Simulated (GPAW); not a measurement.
**Second-order optical response of MgTe**

How strongly does MgTe double the frequency of light?

Main program and level: GPAW 26.7.0; DFT, PBE, plane-wave PAW (GPAW data sets), scalar-relativistic, independent-particle second-harmonic generation.

### Step 1. Starting point

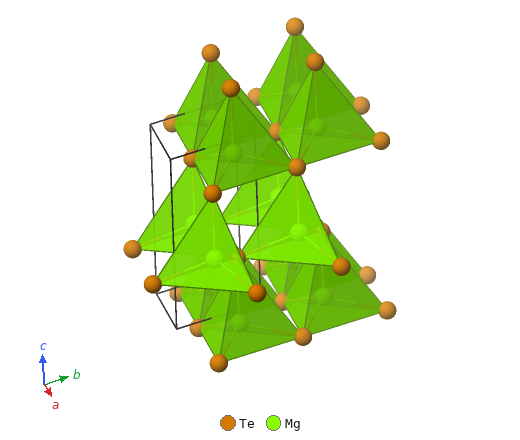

The cell as given, slightly off an axis (tellurium orange, magnesium green). 2×2×1 cells are drawn. Some periodic images of atoms are drawn too.

As a file:

```cif
data_structure
_symmetry_space_group_name_H-M 'P6_3mc'
_symmetry_Int_Tables_number 186
_cell_length_a 4.5200
_cell_length_b 4.5200
_cell_length_c 7.3300
_cell_angle_alpha 90.000
_cell_angle_beta 90.000
_cell_angle_gamma 120.000
_cell_volume 129.69
loop_
_atom_site_label
_atom_site_type_symbol
_atom_site_symmetry_multiplicity
_atom_site_Wyckoff_symbol
_atom_site_fract_x
_atom_site_fract_y
_atom_site_fract_z
_atom_site_occupancy
Te1 Te 2 b 0.66667 0.33333 0.88500 1
Mg1 Mg 2 b 0.66667 0.33333 0.50000 1
```

### Step 2. Ground state

First the ground state: is it a metal or has it a gap?

This step: DFT, PBE, plane-wave PAW (GPAW data sets), scalar-relativistic, ground state (GPAW 26.7.0).

Contents of gs.py:

```python
from ase import Atoms
from ase.dft.bandgap import bandgap
from gpaw import GPAW, PW, FermiDirac

atoms = Atoms(['Te', 'Te', 'Mg', 'Mg'],
              cell=[[4.519999999997, 0.000000000000, 0.000000000000],
                    [-2.259999999998, 3.914434825103, 0.000000000000],
                    [0.000000000000, 0.000000000000, 7.330000000000]],
              scaled_positions=[[0.666666666667, 0.333333333333, 0.885000000000],
                                [0.333333333333, 0.666666666667, 0.385000000000],
                                [0.666666666667, 0.333333333333, 0.500000000000],
                                [0.333333333333, 0.666666666667, 0.000000000000]],
              pbc=[True, True, True])
atoms.calc = GPAW(mode=PW(500), xc='PBE', kpts={'size': (6, 6, 3), 'gamma': True},
                  occupations=FermiDirac(0.05), maxiter=150, txt='gs.txt')
print('energy (eV)', atoms.get_potential_energy())
print('Fermi level (eV)', atoms.calc.get_fermi_level())
print('valence electrons', atoms.calc.get_number_of_electrons())
print('gap (eV)', bandgap(atoms.calc, output=None)[0])
print('direct gap (eV)', bandgap(atoms.calc, direct=True, output=None)[0])
atoms.calc.write('gs.gpw')
```

On the command line:

```sh
$ OMP_NUM_THREADS=1 python gs.py
```

Numbers of over 12 decimals in the logs are rounded to 6 here.

What it wrote:

```text
__  _  _
 | _ |_)|_||  |
 |__||  | ||/\| - 26.7.0

Versions:
  Python: 3.12.14
  ASE:    3.29.0
  Numpy:  2.5.5
  Scipy:  1.18.1
  Libxc:  7.0.0

Input parameters:
  mode=PW(ecut=500.0),
  kpts=MonkhorstPack(size=(6, 6, 3), gamma=True),
  maxiter=150,
  occupations=Occupations(name='fermi-dirac', width=0.05, fixmagmom=False),
  xc=XC(name='PBE')

Diagonalizing LCAO Hamiltonian
Converting LCAO to pw mode

            Te
[...]
|          8 |        -7.937 |     2.000 |
|          9 |        -7.279 |     2.000 |
[...]
|         22 |         8.683 |     0.000 |
|         23 |         9.732 |     0.000 |

Gap: 2.573 eV
Transition (v -> c):
  (s=0, k=0, n=15, [0.00, 0.00, 0.00]) -> (s=0, k=0, n=16, [0.00, 0.00, 0.00])
No difference between direct/indirect transitions

--- standard output ---
energy (eV) -13.087571
Fermi level (eV) 3.483425
valence electrons 32.0
gap (eV) 2.573084
direct gap (eV) 2.573084
[key lines of the parts left out:]
Converged in 9 steps
Free energy:     -13.087571
dipole moment: (-0.000064, -0.000111, -4.149761)  # |e|*Ang
```

Wall time 22 s (1 thread of Arm Neoverse V1, shared host); peak memory 0.19 GiB.

This step gave:

- energy: -13.09 eV
- Fermi energy: 3.483 eV
- gap on the k-mesh: 2.573 eV
- direct gap on the mesh: 2.573 eV
- electrons: 32

There is a gap, 2.57 eV on this mesh (points off the mesh can give less).

### Step 3. Momentum matrix elements

First the matrix elements, on the mesh without point-group folding.

This step: DFT, PBE, plane-wave PAW (GPAW data sets), scalar-relativistic, bands at fixed density, momentum matrix elements (GPAW 26.7.0).

Contents of nlo.py:

```python
from ase.dft.bandgap import bandgap
from gpaw import GPAW, FermiDirac
from gpaw.nlopt.matrixel import make_nlodata

calc = GPAW('gs.gpw').fixed_density(kpts={'size': (8, 8, 4), 'gamma': False}, nbands=42, convergence={'bands': 36},
                                    occupations=FermiDirac(0.001), symmetry={'point_group': False, 'time_reversal': True}, txt='nlo.txt')
print('gap (eV)', bandgap(calc, output=None)[0])
print('direct gap (eV)', bandgap(calc, direct=True, output=None)[0])
print('top band over the Fermi level (eV)', min(calc.get_eigenvalues(kpt=k)[35] for k in range(len(calc.get_ibz_k_points()))) - calc.get_fermi_level())
calc.write('nlo.gpw', mode='all')
make_nlodata('nlo.gpw', ni=4, nf=36).write('mml.npz')
```

On the command line:

```sh
$ OMP_NUM_THREADS=1 python nlo.py
```

What it wrote:

```text
Diagonalizing LCAO Hamiltonian
Converting LCAO to pw mode
convergence criteria:
- Maximum integral of absolute [eigenst]ate change: 4e-08 eV^2 / valence electron
maximum number of iterations: 150

SCF iterations
|iter     |      energy | eigst |  dens |
|iter:   1||             | +2.91 |       |
|iter:   2||             | +1.93 |       |
|iter:   3||             | +1.33 |       |
[...]
|iter:  19||             | -6.68 |       |
|iter:  20||             | -7.18 |       |
|iter:  21||             | -7.52c|       |
SCF steps: 21
  __  _  _
 | _ |_)|_||  |
[...]
Python: 3.12.14
  ASE:    3.29.0
  Numpy:  2.5.5
  Scipy:  1.18.1
  Libxc:  7.0.0

Input parameters:
  mode=PW(ecut=500.0),
  convergence={'bands': 36},
  gpts=array([24, 24, 40]),
  kpts=MonkhorstPack(size=(8, 8, 4), gamma=False),
  maxiter=150,
  nbands=42,
  occupations=Occupations(name='fermi-dirac', width=0.001, fixmagmom=False),
  parallel={},
  symmetry=Symmetry(point_group=False),
  xc=XC(name='PBE')

--- standard output ---
gap (eV) 3.125716
direct gap (eV) 3.125716
top band over the Fermi level (eV) 11.651628
At least 0.01 GB of memory is required on master.
Calculating momentum matrix elements for spin channel 0.
19.983642578125s |----------------------------------------| Time: 9.539s
```

The job ended after 9.9 min (1 thread; peak memory 0.57 GiB).

This step gave:

- direct gap on the mesh: 3.126 eV

### Step 4. Second-harmonic generation

The second-order response, which needs sums over three bands.

This step: DFT, PBE, plane-wave PAW (GPAW data sets), scalar-relativistic, independent-particle second-harmonic generation (GPAW 26.7.0).

Contents of shg.py:

```python
import numpy as np
from gpaw.mpi import world
from gpaw.nlopt.basic import NLOData
from gpaw.nlopt.shg import get_shg

nlodata = NLOData.load('mml.npz', comm=world)
w = np.linspace(0.05, 6, 121)
for pol in ['xxz', 'zxx', 'zzz']:
    x = get_shg(nlodata, freqs=w, eta=0.05, pol=pol, eshift=0, gauge='lg', out_name=f'shg_{pol}.npy')
    np.savetxt(f'shg_{pol}.txt', np.c_[w, x[1].real * 1e12, x[1].imag * 1e12], fmt='%.5g', header='eV, Re and Im chi(2) in pm/V')
```

On the command line:

```sh
$ OMP_NUM_THREADS=1 python shg.py
```

What it wrote:

```text

--- standard output ---
Calculating SHG spectrum (in 1 cores).
Calculation in the lg gauge for element xxz.
At least 36.00 MB of memory is required.
50.661316s |----------------------------------------| Time: 24.336s

Calculating SHG spectrum (in 1 cores).
Calculation in the lg gauge for element zxx.
At least 36.00 MB of memory is required.
48.26513671875s |----------------------------------------| Time: 24.190s

Calculating SHG spectrum (in 1 cores).
Calculation in the lg gauge for element zzz.
At least 36.00 MB of memory is required.
48.168762s |----------------------------------------| Time: 24.094s
```

The job ended after 74 s (1 thread; peak memory 0.1 GiB).

Read-outs, printed or worked out from the files:

```
largest chi(2) component at low energy : 24.18 pm/V
largest chi(2) at a resonance          : 367.1 pm/V
```

The |χ(2)(−2ω;ω,ω)| by pump photon energy:

```csv
pump photon energy (eV),xxz (pm/V),zxx (pm/V),zzz (pm/V)
0.5,13.0,14.0,26.4
1.0,17.2,18.6,35.9
1.5,34.3,37.3,80.7
2.0,81.4,82.4,223
2.5,143,115,141
3.0,149,194,253
3.5,166,92.5,124
4.0,65.0,28.7,100
4.5,38.7,14.4,54.6
5.0,33.3,31.3,29.4
5.5,12.2,21.5,96.4
6.0,3.90,17.9,10.2
```

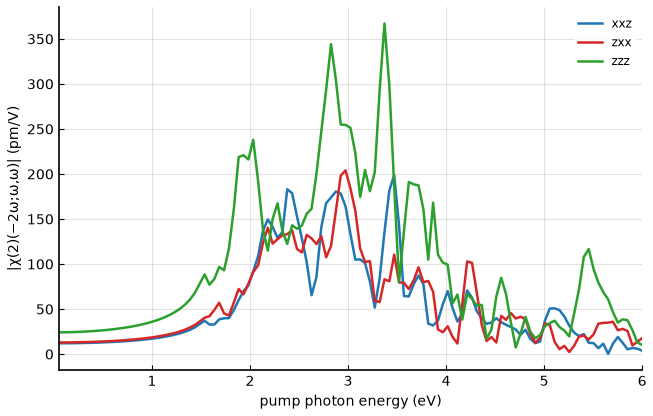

|χ(2)(−2ω;ω,ω)|, plotted against pump photon energy.

### Step 5. Shift current

The shift current is the intrinsic part of the bulk photovoltaic effect.

This step: DFT, PBE, plane-wave PAW (GPAW data sets), scalar-relativistic, independent-particle shift current (GPAW 26.7.0).

Contents of shift.py:

```python
import numpy as np
from gpaw.mpi import world
from gpaw.nlopt.basic import NLOData
from gpaw.nlopt.shift import get_shift

nlodata = NLOData.load('mml.npz', comm=world)
w = np.linspace(0.0, 8, 121)
for pol in ['xxz', 'zxx', 'zzz']:
    x = get_shift(nlodata, freqs=w, eta=0.2, pol=pol, eshift=0, Etol=0.01, out_name=f'shift_{pol}.npy')
    np.savetxt(f'shift_{pol}.txt', np.c_[w, x[1].real * 1e6], fmt='%.5g', header='eV, sigma in uA/V^2')
```

On the command line:

```sh
$ OMP_NUM_THREADS=1 python shift.py
```

What it wrote:

```text

--- standard output ---
Calculating shift current (in 1 cores).
Calculation for element xxz.
At least 36.00 MB of memory is required.
1.049408s |----------------------------------------| Time: 0.491s

Calculating shift current (in 1 cores).
Calculation for element zxx.
At least 36.00 MB of memory is required.
0.997375s |----------------------------------------| Time: 0.493s

Calculating shift current (in 1 cores).
Calculation for element zzz.
At least 36.00 MB of memory is required.
0.930969s |----------------------------------------| Time: 0.459s
```

The job ended after 2.3 s (1 thread; peak memory 0.1 GiB).

Read-outs, printed or worked out from the files:

```
largest shift conductivity in size : 55.16 uA/V²
```

Shift-current conductivity against photon energy; values in uA/V²:

```csv
photon energy (eV),xxz,zxx,zzz
0.0,0,0,0
0.5,0.0515,0.0345,-0.127
1.0,0.110,0.0729,-0.271
1.5,0.184,0.120,-0.461
2.0,0.291,0.188,-0.751
2.5,0.473,0.308,-1.30
3.0,0.921,0.784,-3.12
3.5,2.13,1.06,-7.40
4.0,4.97,-0.762,-26.7
4.5,16.0,4.49,-25.8
5.0,21.1,22.3,-36.0
5.5,23.7,14.8,-51.4
6.0,10.2,13.2,-37.2
6.5,12.9,11.8,-28.5
7.0,3.17,14.0,-22.7
7.5,7.17,7.35,-6.03
8.0,6.89,3.49,-3.31
```

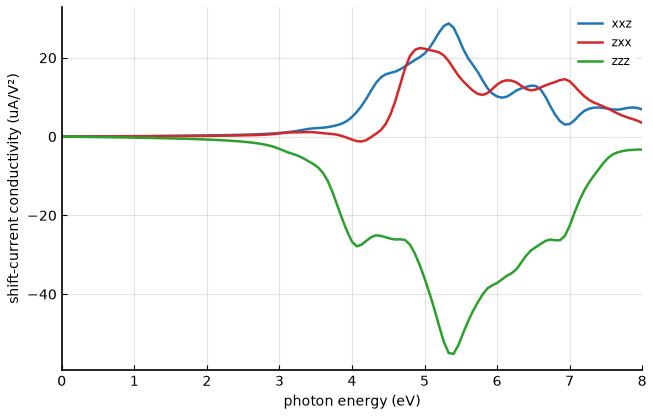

Shift-current conductivity against photon energy.

### Step 6. Outcome

```yaml
largest_chi_2_component_at_low_energy_second_harmonic_generation_zzz: 24.2 pm/V
largest_shift_conductivity_in_size_shift_current: 55.2 uA/V²
```

**Reading.** The largest component at low energy is 24.2 pm/V; the highest resonance of the components run reaches 367 pm/V on the program's fine grid, a height that hangs on mesh and broadening. Heights and fine structure depend on the k-mesh and the broadening typed. These are independent-particle sums without local fields or excitons, and a gap that is too small makes χ(2) too large. Spin-orbit coupling is left out although heavy atoms are present. Second-order sums converge slowly in k, and this mesh is coarse, so single components can be off by a large factor.

[Machine, clock and banner lines and Python warnings are left out of the logs.]

[Logs are printed without paths, hosts, clocks, repeated set-up lines and the standing remarks that a program may print on its own settings, such as how far it seeks lower states.]

[Hosts, paths, dates, database ids (printed as entryN), source tags and the programs' standing remarks are cut or masked in the printed files.]
